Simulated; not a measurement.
**LiNbO₃: density, localisation and related maps**

Input

```
crystal:
  lattice:
    - [2.5724972167, 1.4852319606, 4.6195081888]
    - [-2.5724972167, 1.4852319606, 4.6195081888]
    - [0.0, -2.9704639211, 4.6195081888]
  atoms:
    - { symbol: Li, position: [0.3567076009, 0.3567076009, 0.3567076009] }
    - { symbol: Li, position: [0.6432923991, 0.6432923991, 0.6432923991] }
    - { symbol: Nb, position: [0.144037886, 0.144037886, 0.144037886] }
    - { symbol: Nb, position: [0.855962114, 0.855962114, 0.855962114] }
    - { symbol: O, position: [0.5602383884, 0.9564044172, 0.2200498685] }
    - { symbol: O, position: [0.2200498685, 0.5602383884, 0.9564044172] }
    - { symbol: O, position: [0.9564044172, 0.2200498685, 0.5602383884] }
    - { symbol: O, position: [0.4397616116, 0.0435955828, 0.7799501315] }
    - { symbol: O, position: [0.7799501315, 0.4397616116, 0.0435955828] }
    - { symbol: O, position: [0.0435955828, 0.7799501315, 0.4397616116] }
basis:
  ecutwfc: 520.0
kpoints:
  mp_grid: { grid: [6, 6, 6] }
hamiltonian:
  xc: lda
  pseudopotentials: { kind: paw, paw: { folder: soft_1 } }
scf:
  occupations: { method: gaussian, width: 0.05 }
output:
  forces: true
  stress: true
  eigenvalues: true
  write_density: true
  write_potential: true
  elf: true
  volumetric_format: npy
```

Run with:

```sh
dft run input.yaml --threads 4 --pin off --max-ram 8192MiB --backend cpu --events-out ev --progress --plain --runs-dir out
```

Below, planes, directions and counts refer to the conventional cell (a = 5.14 Å, b = 5.14 Å, c = 13.86 Å, α = 90.00°, β = 90.00°, γ = 120.00°).

Space group R-3; PAW files of the earlier set (soft_1).

The calculation used DFT LDA, scalar-relativistic, plane waves, PAW.

Core electrons are frozen (PAW), and the valence fields are smoothed inside the atomic spheres.

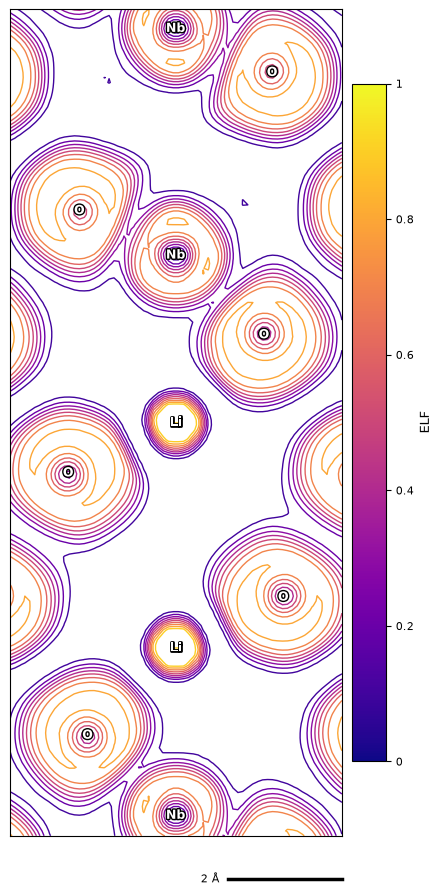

Figure 1. Electron localisation function on the (010) plane of the conventional cell.

Question: Interpret the plot.

Answer: The section cuts through Li, Nb and O sites.
Nb–O (1.88 Å): the ELF peaks at about 0.80 in the valence shell of O, 0.5 Å from its nucleus, and drops to about 0.30 between the two atoms (no shared electron pair shows on this line).
Li–O (2.10 Å): the ELF peaks at about 0.85 in the valence shell of O, 0.6 Å from its nucleus, and falls to about 0 next to Li (a largely ionic contact).
Nb–O (2.10 Å): the ELF peaks at about 0.80 in the valence shell of O, 0.6 Å from its nucleus, and drops to about 0.20 between the two atoms (no localised pair shows between them).
Li–O (2.19 Å): the ELF peaks at about 0.85 in the valence shell of O, 0.6 Å from its nucleus, and falls to about 0 next to Li; a largely ionic contact.
The features right at Li and Nb lie inside the PAW spheres, where the map follows smoothed inner orbitals and isn't to be read closely.

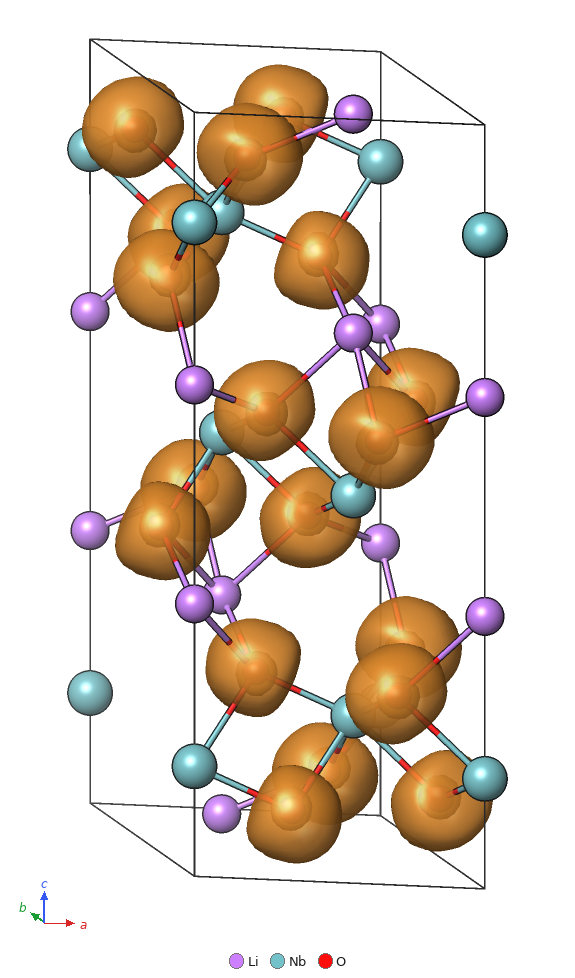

Figure 2. Isosurface of the ELF at 0.7 (orange), seen slightly off an axis. Only the valence region is drawn (cores and ρ < 0.01 e/Å³ removed). Sticks mark near contacts.

Question: Describe the localisation domains.

Answer: At this value the surface marks out 18 regions wrapped around O (the valence shell of each), counted in one cell of 30 atoms. Regions shared between cells count once.

Question: Metal or insulator at this level of theory?

Answer: It is gapped, with a Kohn–Sham gap of 4.0 eV on the k-point mesh (the band edges may lie off the mesh, which would make the gap smaller).

Timing: the LDA single point behind this (10 atoms in its input) took 5.4 s of wall time on 4 threads of Arm Neoverse V1, with a peak memory of 0.58 GiB. The host was shared with other jobs. The program was a development build.
